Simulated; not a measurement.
# The complex V_Sr-V_O in SrO (Fm-3m) at charge +1

Aim: the structure, spin and electronic states of V_Sr-V_O in SrO (Fm-3m) with charge +1. The model is a cell of 54 host atoms with 1 Sr and 1 O taken out.

Method: plane-wave PAW DFT, r2SCAN; relaxation and single points of a defect supercell at fixed charge in a uniform background.

### Step 1. Starting point

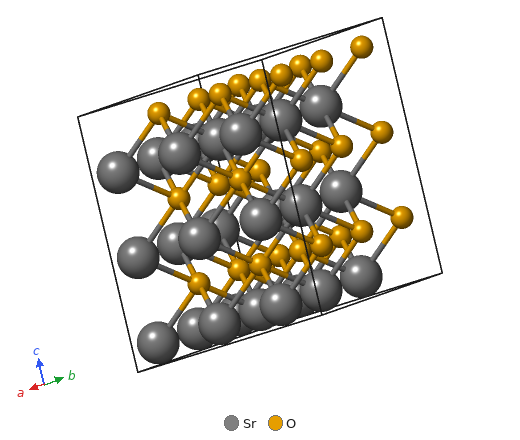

The cell as given, slightly off an axis (strontium grey, oxygen orange).

The cell holds 52 atoms: 26 Sr and 26 O. Its edges and angles: a = 10.947 Å, b = 10.947 Å, c = 10.947 Å, α = 60.0°, β = 60.0°, γ = 60.0°. It derives from SrO (space group Fm-3m). Nearest the centre at fractional (0.417, 0.583, 0.583): O29 at 2.88 Å, O33 at 2.88 Å, Sr11 at 2.88 Å, Sr15 at 2.88 Å, O50 at 2.88 Å, O46 at 2.88 Å, Sr32 at 2.88 Å, Sr28 at 2.88 Å. The cell carries charge +1.

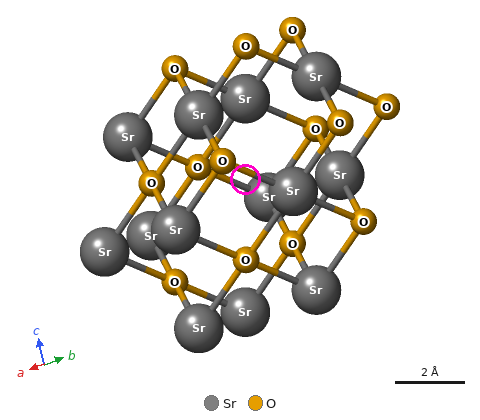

The atoms within 5 Å of the centre. A ring marks the centre wherever it is empty.

Structure file:

```xyz
52
Lattice="0.0000 7.7404 7.7404 7.7404 0.0000 7.7404 7.7404 7.7404 0.0000" Properties=species:S:1:pos:R:3 pbc="T T T"
Sr    2.5801    2.5801    2.5801
O     0.0000    0.0000    0.0000
Sr    5.1603    5.1603    2.5801
O     2.5801    2.5801    0.0000
Sr    7.7404    7.7404    2.5801
O     5.1603    5.1603    0.0000
Sr    5.1603    2.5801    5.1603
O     2.5801    0.0000    2.5801
Sr    7.7404    5.1603    5.1603
O     5.1603    2.5801    2.5801
Sr   10.3205    7.7404    5.1603
O     7.7404    5.1603    2.5801
Sr    7.7404    2.5801    7.7404
O     5.1603    0.0000    5.1603
Sr   10.3205    5.1603    7.7404
O     7.7404    2.5801    5.1603
Sr   12.9007    7.7404    7.7404
O    10.3205    5.1603    5.1603
Sr    2.5801    5.1603    5.1603
O     0.0000    2.5801    2.5801
Sr    5.1603    7.7404    5.1603
O     2.5801    5.1603    2.5801
Sr    7.7404   10.3205    5.1603
O     5.1603    7.7404    2.5801
Sr    5.1603    5.1603    7.7404
O     2.5801    2.5801    5.1603
O     5.1603    5.1603    5.1603
Sr   10.3205   10.3205    7.7404
O     7.7404    7.7404    5.1603
Sr    7.7404    5.1603   10.3205
O     5.1603    2.5801    7.7404
Sr   10.3205    7.7404   10.3205
O     7.7404    5.1603    7.7404
Sr   12.9007   10.3205   10.3205
Sr    2.5801    7.7404    7.7404
O     0.0000    5.1603    5.1603
Sr    5.1603   10.3205    7.7404
O     2.5801    7.7404    5.1603
Sr    7.7404   12.9007    7.7404
O     5.1603   10.3205    5.1603
Sr    5.1603    7.7404   10.3205
O     2.5801    5.1603    7.7404
Sr    7.7404   10.3205   10.3205
O     5.1603    7.7404    7.7404
Sr   10.3205   12.9007   10.3205
O     7.7404   10.3205    7.7404
Sr    7.7404    7.7404   12.9007
O     5.1603    5.1603   10.3205
Sr   10.3205   10.3205   12.9007
O     7.7404    7.7404   10.3205
Sr   12.9007   12.9007   12.9007
O    10.3205   10.3205   10.3205
```

Known beforehand: the electronic dielectric constant, 3.86, and the static one, 21.43, computed on the host (DFPT, PBEsol, on the r2SCAN cell), and a cell off the functional's own equilibrium shifts the ionic part.

The cell's shortest repeat is 10.9 Å.

Spin is on, and the cell's moment is fixed at 1 μB.

### Step 2. Geometry, r2SCAN

Random displacements of about 0.05 Å break the site symmetry at the start, so that the relaxation can reach a distorted minimum if there is one. Forces are taken at one point at (¼, ¼, ¼). The cell holds 1 electron fewer than the neutral one, with a uniform background that keeps it neutral on the whole. The electron count is odd, so at least one spin is unpaired; this run locks the moment at 1 μB.

The input, qp1_M1.relax/input.yaml:

```yaml
crystal:
  lattice:
    - [0.0, 2.58013597, 2.58013597]
    - [2.58013597, 0.0, 2.58013597]
    - [2.58013597, 2.58013597, 0.0]
  atoms:
    - { symbol: Sr, position: [0.5, 0.5, 0.5] }
    - { symbol: O, position: [0.0, 0.0, 0.0] }
  supercell: [3, 3, 3]
  defects: [{ vacancy: 26 }, { vacancy: 35 }]
total_charge: 1
basis:
  ecutwfc: 500
  xc_grid: 2
hamiltonian:
  xc: r2scan
  pseudopotentials: { kind: paw, paw: { folder: soft_1 } }
kpoints:
  mp_grid: { grid: [1, 1, 1], shift: [0.25, 0.25, 0.25] }
magnetization:
  spin_polarized: true
  initial_magnetization: 1
  spin_locking: { lock_magnetization: hard }
scf:
  occupations: { method: fixed }
  max_iter: 80
output:
  forces: true
  charged_corrections:
    epsilon: 3.86
    static_epsilon: 21.43
    defect_position: [0.416667, 0.583333, 0.583333]
relax:
  f_tol: 0.02
  max_steps: 80
  random_displacement: { amplitude: 0.05, seed: 7598 }
checkpoint:
  write: "../qp1_M1.relax.run"
  compress: false
  write_wavefunctions: true
  write_every: 100000
```

Run with:

```
dft run input.yaml --threads 4 --pin off --max-ram 15073MiB --backend cpu --events-out ev --progress --plain --runs-dir out
```

Numbers of over 12 decimals in the logs are rounded to 6 here.

The log of the run:

```text
[... repeated set-up lines and file paths are left out, and long positions are rounded to six places ...]
Warning: This run holds its total moment fixed (magnetization.spin_locking.lock_magnetization: hard) and mixes its density by anderson or broyden (scf.mixing.algorithm, typed or taken by auto). [...]
Engine: dft, aarch64-unknown-linux-gnu
Pseudopotentials: kind: paw
Pseudopotential: Sr, paw, valence charge 10, recommended cutoff 500 eV (meta_gga), soft_1/Sr.paw
Pseudopotential: O, paw, valence charge 6, recommended cutoff 500 eV (meta_gga), soft_1/O.paw
Functional definition: r2SCAN
  parameter k0 = 0.174
  parameter k1 = 0.065
  parameter a1 = 4.9479
  exchange = r2scan_x(k0 = k0, k1 = k1, a1 = a1)
  correlation = r2scan_c
Crystal: 52 atoms, lattice volume = 927.516 Å³
Basis set: ecut = 500 eV, 23505 PW (Γ), exchange–correlation on 160×160×160 points (8 copies of the dense FFT grid, shifted against one another)
Bands: 260, of which v1, the nominal top of the filled ones, is band 208 counted from 1 (207 counted from 0)
Symmetry: 1 space group operations
k-points: 1
Non-local potential: Sr, projectors of the file, l = 0: 3, l = 1: 2, l = 2: 2
Non-local potential: O, projectors of the file, l = 0: 2, l = 1: 2, l = 2: 1
PAW form: soft (Blöchl's): semilocal exchange-correlation on the pseudo side does not see the compensation charge
PAW frozen core: Sr, regenerated for the run's functional (the file was generated under x = pbe(κ = 0.804, μ = 0.219515), c = pbe(β = 0.066725))
PAW frozen core: O, regenerated for the run's functional (the file was generated under x = pbe(κ = 0.804, μ = 0.219515), c = pbe(β = 0.066725))
PAW one-centre angular grid: Sr, 302 points (default); XC on 160 Gauss nodes
PAW one-centre angular grid: O, 302 points (default); XC on 160 Gauss nodes
Initial density: superposition of atomic densities (chi_scale 0.1, normalization cell, long waves kept (reshape's long-wave potential 0.29 eV rms))
Starting moments: Σ|m| = 1 μB on 52 of 52 sites
Initial wavefunctions: pseudopotential atomic-orbital guess
Functional: x = r2scan, c = r2scan; τ floored in thin density (d = 2e-4 eV/Å³)
SCF iter   1: F=—  HF=-107308.174845 eV  |F-HF|=—  |Δ(HF+E_count)|=         —  Δρ=4.10e-2 (↑3.62e-2 ↓4.10e-2)  dr2=5.21e1  dr2_τ=5.41e-1  dr2_m=3.70e-1  M=1.000 μB ∫|m|=1.087 μB  β_m=1.20  ethr=3.10e-3  ⟨swp⟩=14.0  Hψ=3056  notcnv=0  defer=100
preconditioner: auto → Resta (q_TF=auto, 2.386 Å⁻¹)  ε∞=3.1  [insulator: Δε(μ)=0.264 eV  Ē_g=15.896 eV  n_scr=180 (ndim 8)  ℏωp=23.2 eV  f_vac=0.003  ε∞_Penn≈3.1]
spin=Collinear: Resta preconditioning applied to the charge; magnetization (m = ρ↑ − ρ↓) channel mixes plain (no charge-response kernel on spin).
SCF iter   2: F=—  HF=-107304.363435 eV  |F-HF|=—  |Δ(HF+E_count)|=    3.81e0  Δρ=2.29e-2 (↑1.64e-2 ↓2.29e-2)  dr2=1.50e1  dr2_τ=3.05e-1  dr2_m=5.58e-1  M=1.000 μB ∫|m|=1.231 μB  β_m=1.20  ethr=3.10e-3  ⟨swp⟩=3.0  Hψ=985  notcnv=0  defer=99  κ⁻¹=1.0e0(r=1)
SCF iter   3: F=—  HF=-107304.129135 eV  |F-HF|=—  |Δ(HF+E_count)|=   2.34e-1  Δρ=1.23e-2 (↑1.21e-2 ↓1.23e-2)  dr2=7.47e0  dr2_τ=5.01e-2  dr2_m=7.34e-3  M=1.000 μB ∫|m|=1.261 μB  β_m=1.20  ethr=3.10e-3  ⟨swp⟩=2.5  Hψ=733  notcnv=0  defer=100  κ⁻¹=6.6e-2(r=2)
SCF iter   4: F=—  HF=-107305.195617 eV  |F-HF|=—  |Δ(HF+E_count)|=    1.07e0  Δρ=2.17e-2 (↑6.97e-3 ↓2.17e-2)  dr2=8.69e0  dr2_τ=1.11e-1  dr2_m=8.25e-1  M=1.000 μB ∫|m|=1.413 μB  β_m=1.20  ethr=1.80e-3  ⟨swp⟩=4.5  Hψ=687  notcnv=0  defer=100  κ⁻¹=1.4e-2(r=3)
SCF iter   5: F=—  HF=-107304.949672 eV  |F-HF|=—  |Δ(HF+E_count)|=   2.46e-1  Δρ=1.44e-2 (↑6.27e-3 ↓1.44e-2)  dr2=4.95e0  dr2_τ=4.52e-2  dr2_m=3.04e-1  M=1.000 μB ∫|m|=1.312 μB  β_m=1.20  ethr=1.80e-3  ⟨swp⟩=2.0  Hψ=721  notcnv=0  defer=99  κ⁻¹=3.3e-3(r=4)
SCF iter   6: F=—  HF=-107305.085242 eV  |F-HF|=—  |Δ(HF+E_count)|=   1.36e-1  Δρ=1.82e-2 (↑3.26e-3 ↓1.82e-2)  dr2=3.83e0  dr2_τ=8.02e-2  dr2_m=7.93e-1  M=1.000 μB ∫|m|=1.410 μB  β_m=1.20  ethr=1.19e-3  ⟨swp⟩=3.5  Hψ=943  notcnv=0  defer=99  κ⁻¹=7.1e-4(r=5)
SCF iter   7: F=—  HF=-107305.269963 eV  |F-HF|=—  |Δ(HF+E_count)|=   1.85e-1  Δρ=1.08e-2 (↑1.97e-3 ↓1.08e-2)  dr2=1.87e0  dr2_τ=2.75e-2  dr2_m=2.10e-1  M=1.000 μB ∫|m|=1.328 μB  β_m=1.20  ethr=9.22e-4  ⟨swp⟩=3.0  Hψ=1204  notcnv=0  defer=98  κ⁻¹=5.7e-4(r=6)
SCF iter   8: F=—  HF=-107305.225639 eV  |F-HF|=—  |Δ(HF+E_count)|=   4.43e-2  Δρ=9.48e-3 (↑1.66e-3 ↓9.48e-3)  dr2=1.40e0  dr2_τ=1.94e-2  dr2_m=1.72e-1  M=1.000 μB ∫|m|=1.319 μB  β_m=1.20  ethr=4.51e-4  ⟨swp⟩=1.5  Hψ=503  notcnv=0  defer=99  κ⁻¹=3.7e-4(r=7)
SCF iter   9: F=—  HF=-107305.215580 eV  |F-HF|=—  |Δ(HF+E_count)|=   1.01e-2  Δρ=1.14e-2 (↑1.15e-3 ↓1.14e-2)  dr2=1.85e0  dr2_τ=2.68e-2  dr2_m=2.71e-1  M=1.000 μB ∫|m|=1.295 μB  β_m=1.20  ethr=3.37e-4  ⟨swp⟩=3.0  Hψ=679  notcnv=0  defer=101  κ⁻¹=2.3e-4(r=8)
SCF iter  10: F=—  HF=-107305.187561 eV  |F-HF|=—  |Δ(HF+E_count)|=   2.80e-2  Δρ=5.82e-3 (↑8.94e-4 ↓5.82e-3)  dr2=5.06e-1  dr2_τ=7.06e-3  dr2_m=6.80e-2  M=1.000 μB ∫|m|=1.261 μB  β_m=1.20  ethr=3.37e-4  ⟨swp⟩=1.5  Hψ=433  notcnv=0  defer=101  κ⁻¹=2.9e-4(r=8)
SCF iter  11: F=—  HF=-107305.186746 eV  |F-HF|=—  |Δ(HF+E_count)|=   8.15e-4  Δρ=4.28e-3 (↑9.18e-4 ↓4.28e-3)  dr2=2.70e-1  dr2_τ=3.67e-3  dr2_m=3.62e-2  M=1.000 μB ∫|m|=1.249 μB  β_m=1.20  ethr=1.22e-4  ⟨swp⟩=1.0  Hψ=432  notcnv=0  defer=99  κ⁻¹=2.6e-5(r=8)
SCF iter  12: F=—  HF=-107305.235813 eV  |F-HF|=—  |Δ(HF+E_count)|=   4.91e-2  Δρ=1.07e-2 (↑8.38e-4 ↓1.07e-2)  dr2=1.60e0  dr2_τ=2.29e-2  dr2_m=2.42e-1  M=1.000 μB ∫|m|=1.325 μB  β_m=1.20  ethr=6.51e-5  ⟨swp⟩=3.0  Hψ=639  notcnv=0  defer=101  κ⁻¹=2.7e-5(r=8)
SCF iter  13: F=—  HF=-107305.224180 eV  |F-HF|=—  |Δ(HF+E_count)|=   1.16e-2  Δρ=9.81e-3 (↑4.72e-4 ↓9.81e-3)  dr2=1.37e0  dr2_τ=1.93e-2  dr2_m=2.04e-1  M=1.000 μB ∫|m|=1.316 μB  β_m=1.20  ethr=6.51e-5  ⟨swp⟩=2.0  Hψ=553  notcnv=0  defer=101  κ⁻¹=2.9e-5(r=8)
SCF iter  14: F=—  HF=-107305.191815 eV  |F-HF|=—  |Δ(HF+E_count)|=   3.24e-2  Δρ=7.63e-3 (↑2.81e-4 ↓7.63e-3)  dr2=8.65e-1  dr2_τ=1.20e-2  dr2_m=1.22e-1  M=1.000 μB ∫|m|=1.301 μB  β_m=1.20  ethr=6.51e-5  ⟨swp⟩=2.0  Hψ=569  notcnv=0  defer=101  κ⁻¹=7.0e-5(r=8)
SCF iter  15: F=—  HF=-107305.201889 eV  |F-HF|=—  |Δ(HF+E_count)|=   1.01e-2  Δρ=1.06e-2 (↑1.74e-4 ↓1.06e-2)  dr2=1.61e0  dr2_τ=2.25e-2  dr2_m=2.40e-1  M=1.000 μB ∫|m|=1.281 μB  β_m=1.20  ethr=6.51e-5  ⟨swp⟩=2.0  Hψ=462  notcnv=0  defer=99  κ⁻¹=2.9e-5(r=8)
SCF iter  16: F=—  HF=-107305.188227 eV  |F-HF|=—  |Δ(HF+E_count)|=   1.37e-2  Δρ=2.90e-3 (↑1.44e-4 ↓2.90e-3)  dr2=1.14e-1  dr2_τ=1.69e-3  dr2_m=1.78e-2  M=1.000 μB ∫|m|=1.245 μB  β_m=1.20  ethr=6.51e-5  ⟨swp⟩=1.5  Hψ=434  notcnv=0  defer=98  κ⁻¹=2.2e-5(r=8)
[...]
SCF iter   7: F=—  HF=-107307.516082 eV  |F-HF|=—  |Δ(HF+E_count)|=   2.92e-7  Δρ=9.36e-6 (↑5.44e-6 ↓9.36e-6)  dr2=1.49e-6  dr2_τ=3.37e-8  dr2_m=1.38e-7  M=1.000 μB ∫|m|=1.244 μB  β_m=1.20  ethr=5.90e-10  ⟨swp⟩=2.0  Hψ=786  notcnv=0  defer=96  κ⁻¹=3.9e-4(r=6)
SCF iter   8: F=—  HF=-107307.516082 eV  |F-HF|=—  |Δ(HF+E_count)|=   1.07e-7  Δρ=6.03e-6 (↑3.55e-6 ↓6.03e-6)  dr2=7.05e-7  dr2_τ=1.13e-8  dr2_m=4.79e-8  M=1.000 μB ∫|m|=1.244 μB  β_m=1.20  ethr=3.58e-10  ⟨swp⟩=2.0  Hψ=647  notcnv=0  defer=96  κ⁻¹=7.8e-5(r=7)
SCF iter   9: F=—  HF=-107307.516082 eV  |F-HF|=—  |Δ(HF+E_count)|=   6.57e-8  Δρ=3.61e-6 (↑1.67e-6 ↓3.61e-6)  dr2=1.99e-7  dr2_τ=4.30e-9  dr2_m=2.24e-8  M=1.000 μB ∫|m|=1.244 μB  β_m=1.20  ethr=1.70e-10  ⟨swp⟩=2.0  Hψ=780  notcnv=0  defer=96  κ⁻¹=2.5e-5(r=8)
SCF iter  10: F=—  HF=-107307.516082 eV  |F-HF|=—  |Δ(HF+E_count)|=   1.00e-8  Δρ=1.65e-6 (↑1.05e-6 ↓1.65e-6)  dr2=4.82e-8  dr2_τ=1.02e-9  dr2_m=3.56e-9  M=1.000 μB ∫|m|=1.244 μB  β_m=1.20  ethr=2.41e-11  ⟨swp⟩=3.5  Hψ=1404  notcnv=0  κ⁻¹=1.4e-4(r=8)
SCF iter  11: F=—  HF=-107307.516082 eV  |F-HF|=—  |Δ(HF+E_count)|=   9.98e-9  Δρ=1.15e-6 (↑6.63e-7 ↓1.15e-6)  dr2=1.85e-8  dr2_τ=4.24e-10  dr2_m=1.95e-9  M=1.000 μB ∫|m|=1.244 μB  β_m=1.20  ethr=1.16e-11  ⟨swp⟩=3.0  Hψ=1279  notcnv=0  κ⁻¹=3.3e-5(r=8)
SCF iter  12: F=-107307.516082 eV  HF=-107307.516082 eV  |F-HF|=3.78e-10  |Δ(HF+E_count)|=   3.06e-9  Δρ=5.85e-7 (↑4.49e-7 ↓5.85e-7)  dr2=5.69e-9  dr2_τ=1.25e-10  dr2_m=2.71e-10  M=1.000 μB ∫|m|=1.244 μB  ethr=4.46e-12  ⟨swp⟩=3.0  Hψ=1081  notcnv=0
SCF 7 converged in 12 iterations: F = -107307.516082 eV  dr2 = 5.69e-9
relax step   7: F+E_penalty+E_count = -107307.51608238 eV  Δ(F+E_penalty+E_count) = -2.786e-4 eV  max|allowed force component| = 1.239e-2 eV/Å  Δτ_max = 0.0072 Å  (12 SCF iters, accepted)
NSCF: frozen V_eff on 1 k-points
the band table was solved once a step of the walk had ended and its energy, with any forces and stress, was formed, with the checks that follow a solve (2818 applications of the Hamiltonian). They found nothing against the state; [...]
iter 1 solved again at ethr=1.38e-12 eV; its pass at ethr=3.10e-3 eV (dr2=5.72e-9 eV) is discarded
SCF iter   1: F=—  HF=-107307.516082 eV  |F-HF|=—  |Δ(HF+E_count)|=         —  Δρ=5.86e-7 (↑4.50e-7 ↓5.86e-7)  dr2=5.76e-9  dr2_τ=1.26e-10  dr2_m=2.71e-10  M=1.000 μB ∫|m|=1.244 μB  β_m=1.20  ethr=1.38e-12  ⟨swp⟩=2.0  Hψ=1838  notcnv=0
SCF iter   2: F=-107307.516082 eV  HF=-107307.516082 eV  |F-HF|=1.35e-9  |Δ(HF+E_count)|=  6.26e-10  Δρ=3.43e-7 (↑3.43e-7 ↓3.41e-7)  dr2=2.25e-9  dr2_τ=5.63e-11  dr2_m=4.41e-11  M=1.000 μB ∫|m|=1.244 μB  ethr=1.38e-12  ⟨swp⟩=2.5  Hψ=893  notcnv=0
SCF 8 converged in 2 iterations: F = -107307.516082 eV  dr2 = 2.25e-9
NSCF: frozen V_eff on 1 k-points
the band table was solved once a step of the walk had ended and its energy, with any forces and stress, was formed, with the checks that follow a solve (1826 applications of the Hamiltonian). They found nothing against the state; [...]
SCF converged after 2 iterations
Stability not checked: this state was not tested for a lower state beside it, because the mixer in use, unlike msr1, does not test its closes by its own steps (another_mixer; see scf.mixing.algorithm and scf.lower_state_search)
Magnetization: 1.0000 μB (208.0000 up, 207.0000 down)
Absolute magnetization: 1.2423 μB (∫|ρ↑−ρ↓|, with the PAW one-centre terms)
Spin contamination: 0.0061 ħ² per cell (⟨S²⟩ above its minimum at these occupations)
Per-site moments (μB) at R_I (Å): [(-0.000332161, 1.060921), (0.110342, 0.989441), (-0.000331046, 1.065104), [... 49 left out ...]
Free energy (F): -107307.516082 eV
Harris-Foulkes:  -107307.516082 eV  (|F-HF|=1.35e-9)
Internal energy: -107307.516082 eV  (E = F + TS)
E sigma→0 (E₀):  -107307.516082 eV
Fermi energy:    7.064991 (↑ 7.017253, ↓ 7.064991) eV
--- Per-component energies (eV) ---
  E_band       = -2040.975068
  E_kinetic    = 10529.411410
  E_local      = -25059.744761  (includes V_loc(G=0)·N_el)
  E_nonlocal   = 7387.639836
  E_hartree    = 7066.606295
  E_xc         = -6178.245225
  E_vxc        = -7155.819975  (∫ρ·V_xc dr)
  E_paw        = -74782.173940  (= ΣΔE_a)
  E_vpaw       = -2287.276139  (= ΣTr[D̂ρ^β])
  E_aug_tail   = 0.006949  (compensation charges beyond the density's cutoff)
  E_vtau       = 411.595034  (kinetic-family band-sum trace: ∫τ·v_τ [+ j·A + Jᵃ·Aᵃ] dr)
  E_ewald      = -26266.389236
  E_core_change = -4.627410  (= ΣΔE_core)
  E_smearing   = -0.000000  (= −TS)
  E_closure    = 0.000000  (closes the sum)
  E_deformation_potential = 17.893349  (in the stress; not in F)
  Σ components = -107307.516082   (vs F -107307.516082, Δ=0.00e0)
--- Forces (eV/Å), atoms counted from 1 ---
  atom   1  Sr    -0.00043015     0.00171976     0.00188333
  atom   2  O     -0.00172214    -0.00101045    -0.00032241
  [... 6 atoms left out ...]
  atom   9  Sr     0.00079748    -0.00064550     0.00052515
  [... 1 atom left out ...]
  atom  11  Sr    -0.00089790     0.00058519    -0.00051567
  [... 3 atoms left out ...]
  atom  15  Sr    -0.00264192    -0.00046625     0.00003003
  [... 2 atoms left out ...]
  atom  18  O      0.00041770     0.00025694    -0.00026804
  [... 9 atoms left out ...]
  atom  28  Sr    -0.00133823    -0.00045781    -0.00030228
  atom  29  O     -0.00130782    -0.00055496    -0.00062630
  [... 2 atoms left out ...]
  atom  32  Sr    -0.00135602    -0.00017894    -0.00019924
  atom  33  O      0.00091136    -0.00058806    -0.00024311
  [... 12 atoms left out ...]
  atom  46  O     -0.00030228    -0.00081631     0.00037660
  [... 3 atoms left out ...]
  atom  50  O     -0.00157755    -0.00027668    -0.00030366
  [... 2 atoms left out ...]
  max |Σ_I F_I| component: 6.66e-3 eV/Å
--- Charged-cell corrections in eV (Makov–Payne, q = +1.000 e, ε = 21.430) ---
  F (periodic)     = -107307.516082  (uncorrected; the corrections below are reported, never added to it)
  E_corr1          = +0.099502  (monopole, q²α_M/2εL)
  F Makov-Payne    = -107307.416580  (F + E_corr1; no measured alignment; for a localised charge, not one spread in a band: unchecked)
  no potential alignment in this run, which stands beside a crystal: run the host's input off dft write-host-input, and read the two finished runs by dft place-levels (neither reads a slab, a wire or a sheet, whose cell leaves a vacuum)
--- Band table (eV) ---
  k-point 0 ↑: bands = ["-26.5056", "-26.4556", "-26.4454", "-26.4436", [... 252 left out ...] "14.9852", "15.0747", "15.1414", "15.1600"]
  k-point 0 ↓: bands = ["-26.5065", "-26.4568", "-26.4466", "-26.4448", [... 252 left out ...] "14.9942", "15.0828", "15.1472", "15.1700"]
--- Relaxed structure (7 steps of the walk, 7 accepted, 0 SCFs on fresh bases) ---
  F+E_penalty+E_count = -107307.51608238 eV   max|allowed force component| = 1.239e-2 eV/Å
  atoms:
    - { symbol: Sr, position: [0.166339, 0.167317, 0.166595] }
    - { symbol: O, position: [0.004048, -0.003398, -0.004091] }
    [... 6 atoms left out ...]
    - { symbol: Sr, position: [0.171802, 0.500640, 0.499952] }
    [... 1 atom left out ...]
    - { symbol: Sr, position: [0.155755, 0.487076, 0.844224] }
    [... 3 atoms left out ...]
    - { symbol: Sr, position: [0.155748, 0.844980, 0.486329] }
    [... 2 atoms left out ...]
    - { symbol: O, position: [0.005518, 0.666913, 0.666161] }
    [... 9 atoms left out ...]
    - { symbol: Sr, position: [0.513470, 0.486986, 0.844207] }
    - { symbol: O, position: [0.317801, 0.322599, 0.682264] }
    [... 2 atoms left out ...]
    - { symbol: Sr, position: [0.513468, 0.844984, 0.486248] }
    - { symbol: O, position: [0.317826, 0.682920, 0.321848] }
    [... 12 atoms left out ...]
    - { symbol: O, position: [0.677883, 0.322449, 0.682308] }
    [... 3 atoms left out ...]
    - { symbol: O, position: [0.677864, 0.683032, 0.321791] }
    [... 2 atoms left out ...]
```

It took 8.1 min on 4 threads of Arm Neoverse V2, shared host; peak memory 3.7 GiB.

[end of part 1 of 2]

[Logs are printed without paths, hosts, clocks, repeated set-up lines and the standing remarks that a program may print on its own settings, such as how far it seeks lower states.]

[Hosts, paths, dates, database ids (printed as entryN), source tags and the programs' standing remarks are cut or masked in the printed files.]

[A defect's name tells the site on which it was built; relaxed atoms can leave that site.]

[For some hosts the program warned that the k-mesh of the response run may be too coarse for force constants and the static dielectric constant; such warnings are not shown here.]
